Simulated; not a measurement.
# Charge state 0 of V_Ga in Al3GaN4 (Pm)

Wanted: the geometry of V_Ga at charge 0 in Al3GaN4 (Pm), and the states that it brings. We take a cell of 96 host atoms with 1 Ga taken out.

Method: plane-wave PAW DFT, PBEsol; relaxation and single points of a defect supercell.

## 1. Set-up

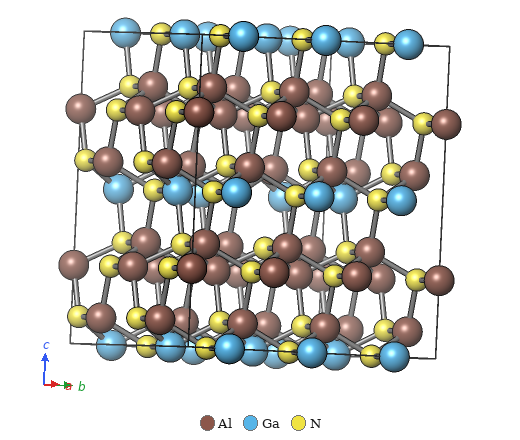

The cell as given, slightly off an axis (aluminium brown, gallium blue, nitrogen yellow). Some periodic images of atoms are drawn too.

The cell holds 95 atoms: 36 Al, 11 Ga and 48 N. Cell: a = 10.087 Å, b = 9.390 Å, c = 10.836 Å, α = 90.0°, β = 90.0°, γ = 90.0°. It derives from Al3GaN4 (space group Pm). Nearest the centre at fractional (0.750, 0.667, 0.333): N71 at 1.93 Å, N86 at 1.93 Å, N87 at 1.94 Å, N84 at 1.96 Å, N37 at 3.09 Å, Al83 at 3.10 Å, Al66 at 3.10 Å, Al82 at 3.10 Å.

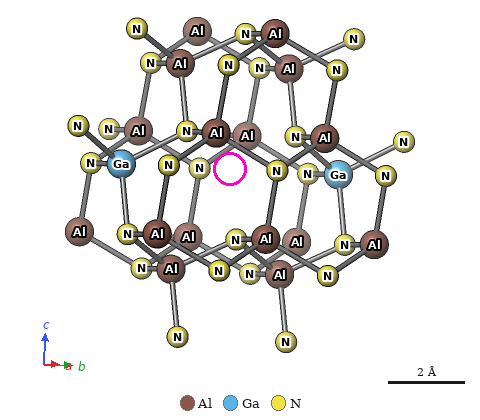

The atoms within 5 Å of the centre. A ring marks the centre wherever it is empty.

The host's dielectric constants go in as inputs: (4.99, 4.79, 4.80) for the electrons alone, (9.98, 8.63, 8.67) with the ions, from a response run on this crystal (DFPT, PBEsol) at that run's own cell.

The cell's shortest repeat is 9.4 Å.

Spin is on, and the cell's moment is fixed at 1 μB.

## 2. Relaxing the atoms, PBEsol

Random displacements of about 0.05 Å break the site symmetry at the start, so that the relaxation can reach a distorted minimum if there is one. Forces are taken at one point at (¼, ¼, ¼). The electron count is odd, so at least one spin is unpaired; this run locks the moment at 1 μB.

File q0_M1.relax/input.yaml:

```yaml
crystal:
  lattice:
    - [5.04346018, 0.0, 0.00012639]
    - [0.0, 3.13005226, 0.0]
    - [-0.00322408, 0.0, 5.41800952]
  atoms:
    - { symbol: Al, position: [0.50022857, 0.5, 0.16733093] }
    - { symbol: Al, position: [0.00091951, 0.5, 0.83480524] }
    - { symbol: Al, position: [0.00108727, 0.0, 0.33169215] }
    - { symbol: Ga, position: [0.49941951, 0.0, 0.66620202] }
    - { symbol: "N", position: [0.11117457, 0.0, 0.66632662] }
    - { symbol: "N", position: [0.12245535, 0.5, 0.16715505] }
    - { symbol: "N", position: [0.6251239, 0.5, 0.84019356] }
    - { symbol: "N", position: [0.62319033, 0.0, 0.32629544] }
  supercell: [2, 3, 2]
  defects: [{ vacancy: 83 }]
basis:
  ecutwfc: 420
  xc_grid: 2
hamiltonian:
  xc: pbesol
kpoints:
  mp_grid: { grid: [1, 1, 1], shift: [0.25, 0.25, 0.25] }
magnetization:
  spin_polarized: true
  initial_magnetization: 1
  spin_locking: { lock_magnetization: hard }
scf:
  occupations: { method: fixed }
  max_iter: 100
output:
  forces: true
  charged_corrections: { epsilon: [4.99, 4.79, 4.8], static_epsilon: [9.98, 8.63, 8.67] }
relax:
  f_tol: 0.02
  max_steps: 80
  random_displacement: { amplitude: 0.05, seed: 975 }
checkpoint:
  write: "../q0_M1.relax.run"
  compress: false
  write_wavefunctions: true
  write_every: 100000
```

Started as:

```console
$ dft run input.yaml --threads 4 --pin off --max-ram 14131MiB --backend cpu --events-out ev --progress --plain --runs-dir out
```

Numbers of over 12 decimals in the logs are rounded to 6 here.

What it wrote:

```text
[... repeated set-up lines and file paths are left out, and long positions are rounded to six places ...]
Engine: dft, aarch64-unknown-linux-gnu
Pseudopotentials: kind: paw
Pseudopotential: Al, paw, valence charge 3, recommended cutoff 420 eV (normal), Al.paw
Pseudopotential: Ga, paw, valence charge 13, recommended cutoff 420 eV (normal), Ga.paw
Pseudopotential: N, paw, valence charge 5, recommended cutoff 420 eV (normal), N.paw
Functional definition: PBEsol
  exchange = pbesol_x
  correlation = pbesol_c
Crystal: 95 atoms, lattice volume = 1026.364 Å³
Basis set: ecut = 420 eV, 20007 PW (Γ), exchange–correlation on 144×128×150 points (8 copies of the dense FFT grid, shifted against one another)
Bands: 341, of which v1, the nominal top of the filled ones, is band 246 counted from 1 (245 counted from 0)
Symmetry: 1 space group operations
k-points: 1
Non-local potential: Al, projectors of the file, l = 0: 2, l = 1: 2, l = 2: 1
Non-local potential: Ga, projectors of the file, l = 0: 2, l = 1: 2, l = 2: 3, l = 3: 1
Non-local potential: N, projectors of the file, l = 0: 2, l = 1: 2, l = 2: 1
PAW form: soft (Blöchl's): semilocal exchange-correlation on the pseudo side does not see the compensation charge
PAW frozen core: Al, regenerated for the run's functional, and the local potential with it (the file was generated under x = pbe(κ = 0.804, μ = 0.219515), c = pbe(β = 0.066725))
PAW frozen core: Ga, regenerated for the run's functional, and the local potential with it (the file was generated under x = pbe(κ = 0.804, μ = 0.219515), c = pbe(β = 0.066725))
PAW frozen core: N, regenerated for the run's functional, and the local potential with it (the file was generated under x = pbe(κ = 0.804, μ = 0.219515), c = pbe(β = 0.066725))
PAW one-centre angular grid: Al, 110 points (default); XC on 64 Gauss nodes
PAW one-centre angular grid: Ga, 590 points (default); XC on 64 Gauss nodes
PAW one-centre angular grid: N, 110 points (default); XC on 64 Gauss nodes
Initial density: superposition of atomic densities (chi_scale 0.1, normalization cell, long waves kept (reshape's long-wave potential 0.37 eV rms))
Starting moments: Σ|m| = 1 μB on 95 of 95 sites
Initial wavefunctions: pseudopotential atomic-orbital guess
Functional: x = pbesol(κ = 0.804, μ = 0.123457), c = pbesol(β = 0.046)
SCF iter   1: F=—  HF=-78387.093088 eV  |F-HF|=—  |Δ(HF+E_count)|=         —  Δρ=6.25e-2 (↑6.14e-2 ↓6.25e-2)  dr2=1.77e2  dr2_m=2.92e-1  M=1.000 μB ∫|m|=1.030 μB  β_m=0.30  ethr=3.10e-3  ⟨swp⟩=5.0  Hψ=2058  notcnv=0  defer=186
preconditioner: auto → Resta (q_TF=auto, 2.413 Å⁻¹)  ε∞=3.7  [insulator: Δε(μ)=0.129 eV  Ē_g=15.641 eV  n_scr=248 (ndim 8)  ℏωp=25.7 eV  f_vac=0.000  ε∞_Penn≈3.7]
spin=Collinear: Resta preconditioning applied to the charge; magnetization (m = ρ↑ − ρ↓) channel mixes plain (no charge-response kernel on spin).
SCF iter   2: F=—  HF=-78349.053845 eV  |F-HF|=—  |Δ(HF+E_count)|=    3.80e1  Δρ=3.52e-2 (↑3.50e-2 ↓3.52e-2)  dr2=5.79e1  dr2_m=1.76e-1  M=1.000 μB ∫|m|=1.060 μB  β_m=0.42  ethr=3.10e-3  ⟨swp⟩=3.0  Hψ=1200  notcnv=0  defer=187
SCF iter   3: F=—  HF=-78341.556195 eV  |F-HF|=—  |Δ(HF+E_count)|=    7.50e0  Δρ=2.72e-2 (↑2.65e-2 ↓2.72e-2)  dr2=3.96e1  dr2_m=3.01e-2  M=1.000 μB ∫|m|=1.075 μB  β_m=0.37  ethr=3.10e-3  ⟨swp⟩=4.0  Hψ=1205  notcnv=0  defer=187
SCF iter   4: F=—  HF=-78335.842356 eV  |F-HF|=—  |Δ(HF+E_count)|=    5.71e0  Δρ=1.63e-2 (↑1.57e-2 ↓1.63e-2)  dr2=1.13e1  dr2_m=8.86e-2  M=1.000 μB ∫|m|=1.327 μB  β_m=0.55  ethr=3.10e-3  ⟨swp⟩=3.0  Hψ=765  notcnv=0  defer=187
SCF iter   5: F=—  HF=-78335.193559 eV  |F-HF|=—  |Δ(HF+E_count)|=   6.49e-1  Δρ=1.67e-2 (↑1.23e-2 ↓1.67e-2)  dr2=1.19e1  dr2_m=1.39e-1  M=1.000 μB ∫|m|=1.188 μB  β_m=0.47  ethr=2.30e-3  ⟨swp⟩=3.0  Hψ=992  notcnv=0  defer=187
SCF iter   6: F=—  HF=-78334.614616 eV  |F-HF|=—  |Δ(HF+E_count)|=   5.79e-1  Δρ=1.32e-2 (↑1.32e-2 ↓1.12e-2)  dr2=1.02e1  dr2_m=1.56e-2  M=1.000 μB ∫|m|=1.152 μB  β_m=0.50  ethr=2.30e-3  ⟨swp⟩=2.0  Hψ=541  notcnv=0  defer=187
SCF iter   7: F=—  HF=-78334.084521 eV  |F-HF|=—  |Δ(HF+E_count)|=   5.30e-1  Δρ=6.74e-3 (↑6.74e-3 ↓6.49e-3)  dr2=2.59e0  dr2_m=7.18e-2  M=1.000 μB ∫|m|=1.714 μB  β_m=0.52  ethr=2.07e-3  ⟨swp⟩=2.0  Hψ=606  notcnv=0  defer=184
SCF iter   8: F=—  HF=-78333.979887 eV  |F-HF|=—  |Δ(HF+E_count)|=   1.05e-1  Δρ=5.17e-3 (↑5.17e-3 ↓4.60e-3)  dr2=7.97e-1  dr2_m=1.27e-1  M=1.000 μB ∫|m|=2.094 μB  β_m=0.76  ethr=5.27e-4  ⟨swp⟩=2.0  Hψ=504  notcnv=0  defer=184
SCF iter   9: F=—  HF=-78334.123860 eV  |F-HF|=—  |Δ(HF+E_count)|=   1.44e-1  Δρ=3.99e-3 (↑3.99e-3 ↓3.38e-3)  dr2=4.34e-1  dr2_m=7.05e-2  M=1.000 μB ∫|m|=2.554 μB  β_m=0.53  ethr=1.62e-4  ⟨swp⟩=3.0  Hψ=857  notcnv=0  defer=187
SCF iter  10: F=—  HF=-78334.164453 eV  |F-HF|=—  |Δ(HF+E_count)|=   4.06e-2  Δρ=2.96e-3 (↑2.96e-3 ↓1.38e-3)  dr2=2.44e-1  dr2_m=1.58e-2  M=1.000 μB ∫|m|=2.855 μB  β_m=0.72  ethr=8.83e-5  ⟨swp⟩=2.5  Hψ=993  notcnv=0  defer=187
SCF iter  11: F=—  HF=-78334.158726 eV  |F-HF|=—  |Δ(HF+E_count)|=   5.73e-3  Δρ=1.99e-3 (↑1.99e-3 ↓1.58e-3)  dr2=7.21e-2  dr2_m=2.12e-2  M=1.000 μB ∫|m|=2.830 μB  β_m=0.86  ethr=4.98e-5  ⟨swp⟩=2.0  Hψ=747  notcnv=0  defer=187
SCF iter  12: F=—  HF=-78334.168081 eV  |F-HF|=—  |Δ(HF+E_count)|=   9.36e-3  Δρ=1.96e-3 (↑1.96e-3 ↓1.51e-3)  dr2=6.83e-2  dr2_m=1.91e-2  M=1.000 μB ∫|m|=2.829 μB  β_m=0.43  ethr=1.47e-5  ⟨swp⟩=3.0  Hψ=940  notcnv=0  defer=187
SCF iter  13: F=—  HF=-78334.176298 eV  |F-HF|=—  |Δ(HF+E_count)|=   8.22e-3  Δρ=9.10e-4 (↑9.10e-4 ↓8.10e-4)  dr2=2.05e-2  dr2_m=3.65e-3  M=1.000 μB ∫|m|=2.873 μB  β_m=0.75  ethr=1.39e-5  ⟨swp⟩=3.0  Hψ=965  notcnv=0  defer=187
SCF iter  14: F=—  HF=-78334.178959 eV  |F-HF|=—  |Δ(HF+E_count)|=   2.66e-3  Δρ=8.46e-4 (↑2.16e-4 ↓8.46e-4)  dr2=1.46e-2  dr2_m=1.63e-3  M=1.000 μB ∫|m|=2.918 μB  β_m=0.73  ethr=4.18e-6  ⟨swp⟩=3.0  Hψ=983  notcnv=0  defer=187
SCF iter  15: F=—  HF=-78334.178308 eV  |F-HF|=—  |Δ(HF+E_count)|=   6.51e-4  Δρ=4.23e-4 (↑1.33e-4 ↓4.23e-4)  dr2=2.31e-3  dr2_m=5.80e-4  M=1.000 μB ∫|m|=2.914 μB  β_m=0.83  ethr=2.98e-6  ⟨swp⟩=2.0  Hψ=559  notcnv=0  defer=187
SCF iter  16: F=—  HF=-78334.178666 eV  |F-HF|=—  |Δ(HF+E_count)|=   3.57e-4  Δρ=2.79e-4 (↑1.24e-4 ↓2.79e-4)  dr2=1.38e-3  dr2_m=2.42e-4  M=1.000 μB ∫|m|=2.914 μB  β_m=0.80  ethr=4.71e-7  ⟨swp⟩=2.0  Hψ=1008  notcnv=0  defer=184
SCF iter  17: F=—  HF=-78334.178694 eV  |F-HF|=—  |Δ(HF+E_count)|=   2.86e-5  Δρ=6.51e-5 (↑4.96e-5 ↓6.51e-5)  dr2=9.56e-5  dr2_m=1.56e-5  M=1.000 μB ∫|m|=2.911 μB  β_m=0.79  ethr=2.80e-7  ⟨swp⟩=2.5  Hψ=866  notcnv=0  defer=184
SCF iter  18: F=—  HF=-78334.178693 eV  |F-HF|=—  |Δ(HF+E_count)|=   8.11e-7  Δρ=3.61e-5 (↑2.61e-5 ↓3.61e-5)  dr2=2.58e-5  dr2_m=5.20e-6  M=1.000 μB ∫|m|=2.910 μB  β_m=0.75  ethr=1.95e-8  ⟨swp⟩=2.5  Hψ=985  notcnv=0  defer=184
SCF iter  19: F=—  HF=-78334.178694 eV  |F-HF|=—  |Δ(HF+E_count)|=   9.68e-7  Δρ=2.02e-5 (↑1.24e-5 ↓2.02e-5)  dr2=6.63e-6  dr2_m=1.77e-6  M=1.000 μB ∫|m|=2.910 μB  β_m=0.85  ethr=2.04e-9  ⟨swp⟩=2.0  Hψ=2114  notcnv=0
SCF iter  20: F=-78334.178695 eV  HF=-78334.178695 eV  |F-HF|=5.92e-7  |Δ(HF+E_count)|=   6.73e-7  Δρ=6.61e-6 (↑3.26e-6 ↓6.61e-6)  dr2=8.33e-7  dr2_m=1.38e-7  M=1.000 μB ∫|m|=2.910 μB  ethr=1.35e-9  ⟨swp⟩=3.5  Hψ=1346  notcnv=0
SCF 1 converged in 20 iterations: F = -78334.178695 eV  dr2 = 8.33e-7
  greatest PAW one-centre occupation: 0.996 electrons in one spin orbital (limit 2), on the Ga atom at site 51 (counted from 0), in its partial waves of l = 2
relax step   1: F+E_penalty+E_count = -78334.17869454 eV  Δ(F+E_penalty+E_count) = +0.000e0 eV  max|allowed force component| = 1.969e0 eV/Å  Δτ_max = 0.0000 Å  (20 SCF iters, dr2 threshold 1.00e-5 eV, accepted)
[... the SCF cycles and remarks between the steps are left out from here to the last step ...]
relax step   2: F+E_penalty+E_count = -78336.33203815 eV  Δ(F+E_penalty+E_count) = -2.153e0 eV  max|allowed force component| = 9.952e-1 eV/Å  Δτ_max = 0.1579 Å  (8 SCF iters, dr2 threshold 1.00e-4 eV, accepted)
relax step   3: F+E_penalty+E_count = -78337.16566727 eV  Δ(F+E_penalty+E_count) = -8.336e-1 eV  max|allowed force component| = 1.640e-1 eV/Å  Δτ_max = 0.1138 Å  (9 SCF iters, dr2 threshold 6.19e-5 eV, accepted)
relax step   4: F+E_penalty+E_count = -78337.17171550 eV  Δ(F+E_penalty+E_count) = -6.048e-3 eV  max|allowed force component| = 1.335e-1 eV/Å  Δτ_max = 0.0520 Å  (9 SCF iters, dr2 threshold 1.68e-6 eV, accepted)
relax step   5: F+E_penalty+E_count = -78337.17478300 eV  Δ(F+E_penalty+E_count) = -3.067e-3 eV  max|allowed force component| = 1.928e-2 eV/Å  Δτ_max = 0.0280 Å  (8 SCF iters, dr2 threshold 1.11e-6 eV, accepted)
iter 1 solved again at ethr=3.97e-11 eV; its pass at ethr=3.10e-3 eV (dr2=1.95e-7 eV) is discarded
SCF iter   1: F=—  HF=-78337.174783 eV  |F-HF|=—  |Δ(HF+E_count)|=         —  Δρ=3.05e-6 (↑1.66e-6 ↓3.05e-6)  dr2=1.95e-7  dr2_m=2.59e-8  M=1.000 μB ∫|m|=2.995 μB  β_m=0.30  ethr=3.97e-11  ⟨swp⟩=1.0  Hψ=1534  notcnv=0  defer=183
iter 2 did not close the SCF: its close was put off for a magnetic moment that had not settled (scf_convergence_deferred on its scf_iter line)
SCF iter   2: F=-78337.174783 eV  HF=-78337.174783 eV  |F-HF|=5.38e-10  |Δ(HF+E_count)|=   1.82e-8  Δρ=1.30e-6 (↑1.30e-6 ↓1.09e-6)  dr2=2.54e-8  dr2_m=8.07e-9  M=1.000 μB ∫|m|=2.995 μB  β_m=0.36  ethr=2.04e-11  ⟨swp⟩=2.0  Hψ=1641  notcnv=0
iter 3 did not close the SCF: its close was put off for a magnetic moment that had not settled (scf_convergence_deferred on its scf_iter line)
SCF iter   3: F=-78337.174783 eV  HF=-78337.174783 eV  |F-HF|=5.02e-9  |Δ(HF+E_count)|=   5.11e-9  Δρ=1.21e-6 (↑7.23e-7 ↓1.21e-6)  dr2=2.19e-8  dr2_m=6.97e-9  M=1.000 μB ∫|m|=2.995 μB  β_m=0.44  ethr=5.17e-12  ⟨swp⟩=1.0  Hψ=1640  notcnv=0
SCF iter   4: F=-78337.174783 eV  HF=-78337.174783 eV  |F-HF|=1.32e-9  |Δ(HF+E_count)|=   4.00e-9  Δρ=5.11e-7 (↑5.11e-7 ↓4.62e-7)  dr2=3.81e-9  dr2_m=1.67e-9  M=1.000 μB ∫|m|=2.995 μB  ethr=4.45e-12  ⟨swp⟩=1.0  Hψ=1412  notcnv=0
SCF 6 converged in 4 iterations: F = -78337.174783 eV  dr2 = 3.81e-9
relax step   6: F+E_penalty+E_count = -78337.17478312 eV  Δ(F+E_penalty+E_count) = -1.261e-7 eV  max|allowed force component| = 1.921e-2 eV/Å  Δτ_max = 0.0000 Å  (4 SCF iters, accepted)
NSCF: frozen V_eff on 1 k-points
the band table was solved once a step of the walk had ended and its energy, with any forces and stress, was formed, with the checks that follow a solve (3286 applications of the Hamiltonian). They found nothing against the state; [...]
SCF converged after 4 iterations
Magnetization: 1.0000 μB (246.0000 up, 245.0000 down)
Absolute magnetization: 3.0029 μB (∫|ρ↑−ρ↓|, with the PAW one-centre terms)
Spin contamination: 0.9945 ħ² per cell (⟨S²⟩ above its minimum at these occupations)
Per-site moments (μB) at R_I (Å): [(6.536841151528039e-6, 0.775527), (-0.000254074, 0.782567), (-9.083685778087028e-5, 0.781495), [... 92 left out ...]
Free energy (F): -78337.174783 eV
Harris-Foulkes:  -78337.174783 eV  (|F-HF|=1.32e-9)
Internal energy: -78337.174783 eV  (E = F + TS)
E sigma→0 (E₀):  -78337.174783 eV
Fermi energy:    7.577961 (↑ 7.374886, ↓ 7.577961) eV
--- Per-component energies (eV) ---
  E_band       = 185.446386
  E_kinetic    = 8547.835068
  E_local      = -36678.688263  (includes V_loc(G=0)·N_el)
  E_nonlocal   = 7284.248341
  E_hartree    = 16054.075787
  E_xc         = -5083.300259
  E_vxc        = -5409.635740  (∫ρ·V_xc dr)
  E_paw        = -43756.941090  (= ΣΔE_a)
  E_vpaw       = -5666.468373  (= ΣTr[D̂ρ^β])
  E_aug_tail   = 0.003605  (compensation charges beyond the density's cutoff)
  E_ewald      = -24715.938477
  E_core_change = 11.530504  (= ΣΔE_core)
  E_smearing   = -0.000000  (= −TS)
  E_closure    = -0.000000  (closes the sum)
  Σ components = -78337.174783   (vs F -78337.174783, Δ=0.00e0)
--- Forces (eV/Å), atoms counted from 1 ---
  atom   1  Al    -0.00301136     0.00090140     0.00101677
  atom   2  Al    -0.00009725     0.00470591    -0.00461871
  [... 15 atoms left out ...]
  atom  18  Al    -0.00815153     0.00274055     0.00060939
  [... 15 atoms left out ...]
  atom  34  Al     0.00738200    -0.00619236    -0.00607907
  [... 2 atoms left out ...]
  atom  37  N     -0.00616102     0.00349595     0.00024278
  [... 28 atoms left out ...]
  atom  66  Al     0.00832270     0.00252306    -0.00881673
  [... 4 atoms left out ...]
  atom  71  N      0.00570894     0.00418494     0.00749726
  [... 10 atoms left out ...]
  atom  82  Al     0.00397440    -0.00634800    -0.00991243
  atom  83  Al     0.00157348    -0.00073042     0.00370873
  atom  84  N     -0.00443165     0.00214045     0.00152869
  [... 1 atom left out ...]
  atom  86  N      0.00027236     0.00567189     0.00898058
  atom  87  N      0.00062040    -0.00003034    -0.00369910
  [... 8 atoms left out ...]
  max |Σ_I F_I| component: 1.83e-4 eV/Å
--- Band table (eV) ---
  k-point 0 ↑: bands = ["-7.7569", "-7.4375", "-7.3732", "-7.3104", [... 333 left out ...] "17.1928", "17.2356", "17.2515", "17.2892"]
  k-point 0 ↓: bands = ["-7.7541", "-7.4457", "-7.3578", "-7.3019", [... 333 left out ...] "17.1979", "17.2396", "17.2624", "17.3005"]
--- Relaxed structure (6 steps of the walk, 6 accepted, 0 SCFs on fresh bases) ---
  F+E_penalty+E_count = -78337.17478312 eV   max|allowed force component| = 1.921e-2 eV/Å
  atoms:
    - { symbol: Al, position: [0.249797, 0.166587, 0.083168] }
    - { symbol: Al, position: [0.000238, 0.166598, 0.416699] }
    [... 15 atoms left out ...]
    - { symbol: Al, position: [0.000474, 0.501139, 0.416273] }
    [... 15 atoms left out ...]
    - { symbol: Al, position: [0.000877, 0.832028, 0.416341] }
    [... 2 atoms left out ...]
    - { symbol: N, position: [0.057587, 0.666573, 0.332728] }
    [... 28 atoms left out ...]
    - { symbol: Al, position: [0.501578, 0.496646, 0.419226] }
    [... 4 atoms left out ...]
    - { symbol: N, position: [0.816143, 0.488545, 0.425559] }
    [... 10 atoms left out ...]
    - { symbol: Al, position: [0.501698, 0.836751, 0.419209] }
    - { symbol: Al, position: [0.501568, 0.666664, 0.162489] }
    - { symbol: N, position: [0.533724, 0.666673, 0.333346] }
    [... 1 atom left out ...]
    - { symbol: N, position: [0.816436, 0.845271, 0.425781] }
    - { symbol: N, position: [0.816680, 0.666822, 0.149070] }
    [... 8 atoms left out ...]
```

Wall time 5.2 min (4 threads of Arm Neoverse V2, shared host); peak memory 3.7 GiB.

The steps of the relaxation:

| step | energy less that of the first step (eV) | largest force component (eV/Å) |
| --- | --- | --- |
| 1 | 0.0000 | 1.9690 |
| 2 | -2.1533 | 0.9952 |
| 3 | -2.9870 | 0.1640 |
| 4 | -2.9930 | 0.1335 |
| 5 | -2.9961 | 0.0193 |
| 6 | -2.9961 | 0.0192 |

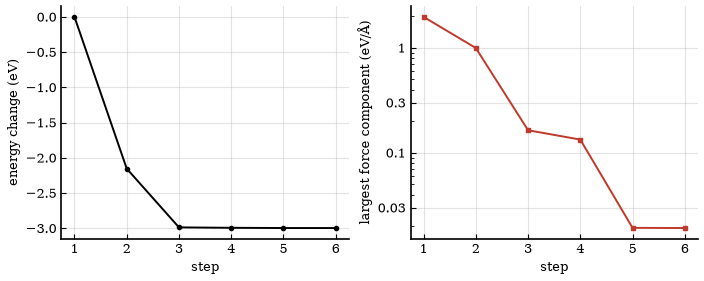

Energy and largest force along the relaxation.

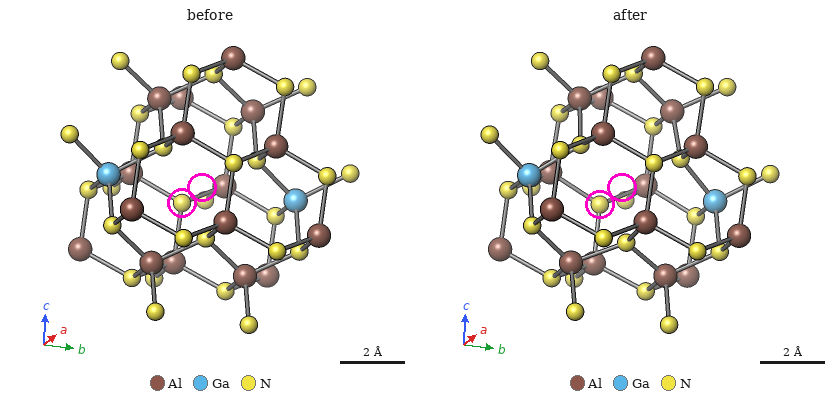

Before and after: the atoms that start within 5 Å of the centre. N84, which moves most, is ringed if it is among them. A ring with no atom in it marks the empty centre.

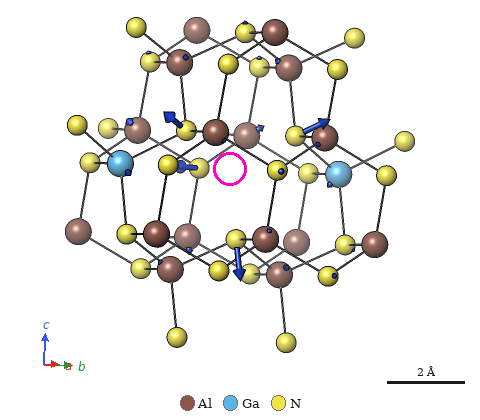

Displacements in the relaxation from the typed sites near the centre, exaggerated, the mean shift taken out; the longest in the cell stands for 0.22 Å. A ring marks the centre wherever it is empty.

The atoms that moved most (Å, from the sites as typed, ahead of the random displacement, the mean shift of all atoms taken out):

| atom | dx | dy | dz | length |
| --- | --- | --- | --- | --- |
| N84 | -0.220 | 0.001 | 0.005 | 0.220 |
| N87 | 0.052 | 0.002 | -0.150 | 0.159 |
| N86 | 0.040 | 0.113 | 0.064 | 0.136 |
| N71 | 0.037 | -0.107 | 0.062 | 0.129 |
| Al82 | 0.013 | 0.033 | 0.022 | 0.042 |
| Al66 | 0.012 | -0.031 | 0.022 | 0.040 |
| Al83 | 0.011 | 0.001 | -0.034 | 0.036 |
| Ga68 | -0.007 | 0.024 | -0.020 | 0.032 |

The largest force component ends at 0.0192 eV/Å, within the tolerance of 0.02 eV/Å. The energy fell by 3.00 eV, counted from the randomly displaced start.

The atoms nearest to the centre after the run:

| atom | distance (Å) |
| --- | --- |
| N71 | 2.061 |
| N86 | 2.067 |
| N87 | 2.106 |
| N84 | 2.179 |
| Al18 | 3.102 |
| Al34 | 3.105 |
| N37 | 3.106 |
| Ga68 | 3.106 |
| Al83 | 3.111 |
| Al82 | 3.112 |
| Al66 | 3.112 |
| Ga52 | 3.114 |
| Al35 | 3.116 |
| Al81 | 3.122 |
| Al65 | 3.124 |
| Al73 | 3.133 |

(Continued in part 2 of 2.)

[Logs are printed without paths, hosts, clocks, repeated set-up lines and the standing remarks that a program may print on its own settings, such as how far it seeks lower states.]

[Hosts, paths, dates, database ids (printed as entryN), source tags and the programs' standing remarks are cut or masked in the printed files.]

[A defect's name tells the site on which it was built; relaxed atoms can leave that site.]

[For some hosts the program warned that the k-mesh of the response run may be too coarse for force constants and the static dielectric constant; such warnings are not shown here.]
